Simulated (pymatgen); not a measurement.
# Ba₂ZnGe₂O₇: X-ray and neutron lines compared

Ba₂ZnGe₂O₇ (space group P4̄2₁m, No. 113), with a = 8.483 Å and c = 5.645 Å (computed by DFT). Both patterns were computed from this one structure by kinematic theory, for Cu Kα radiation (1.5418 Å) and neutrons of 1.909 Å (nuclear scattering alone). The axis Q = 4π sin θ/λ doesn’t depend on the wavelength, so lines of the same planes stand at the same place.

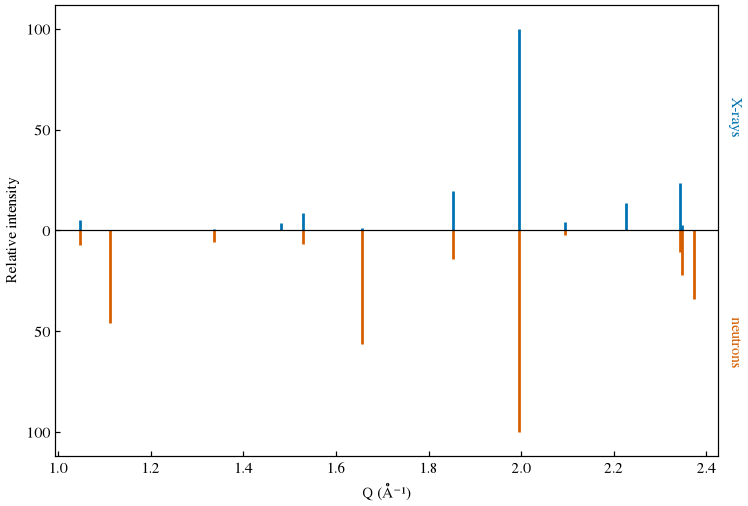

(211), at d = 3.149 Å, is the strongest line with both in the range shown. (210) goes from 1 % with X-rays to 56 % with neutrons. X-rays scatter from electrons, so Ba with 56 of them outweighs O with 8, and the atoms' scattering falls off towards high Q. Neutrons scatter from nuclei, without such a fall-off, and with scattering lengths that have nothing to do with the number of electrons: 5.1 fm for Ba, 8.2 fm for Ge, 5.7 fm for Zn and 5.8 fm for O. The X-ray pattern was computed with the atoms at rest, the neutron pattern with B factors of 1.0 to 1.8 Å². Both patterns are scaled to their strongest line in the range shown; lines under about 0.5 % are missing. The run says nothing on whether this crystal structure is the stable one.

Run times and hardware (pymatgen, Ba2ZnGe2O7), all on 1 thread of Arm Neoverse V1, shared host:

| run | wall time |
| --- | --- |
| X-ray powder pattern | 1.6 s |
| neutron powder pattern | 1.6 s |
